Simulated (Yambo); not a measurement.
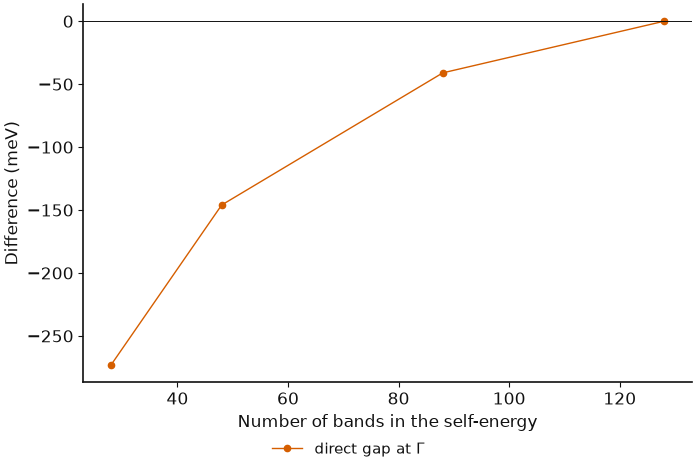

G0W0 gaps of wurtzite AlN, space group P6_3mc (No. 186), 4 atoms in the cell (a = 3.113 Å, c = 4.981 Å (hexagonal axes)) as the number of bands in the self-energy is raised, all else fixed. The plot shows differences from the last run. Method: LDA, PseudoDojo 0.4.1 SR LDA standard, no spin polarisation, no spin-orbit coupling, 3×3×4 k mesh, 1143 eV cutoff, fixed occupations (Yambo); in the last run, G0W0 with frequency dependence of W plasmon pole, bands in the response 128, bands in the self-energy 128, cutoff of the response matrix 18 Ry and cutoff of exchange and Vxc 84 Ry.

> Which number of bands in the self-energy is enough for 10 meV?

The direct gap at Γ starts −273 meV from the last run and still moves by 41 meV in the last step, from 88 to 128. This holds at the response cutoff of these runs; a larger one needs more bands.

```
number of bands in the self-energy  direct gap at Γ (eV)
                                28                 5.510
                                48                 5.637
                                88                 5.742
                               128                 5.783
```

The k mesh is coarse (spacing up to 0.78 Å⁻¹), so the values aren't converged. The settings that aren't varied aren't converged either.

Run times: 4 timed runs behind this (inputs of 4 atoms) needed 16 to 58 s of wall time each, on one thread of Arm Neoverse V2. The hosts were shared with other jobs. The ground-state runs before Yambo's aren't counted.
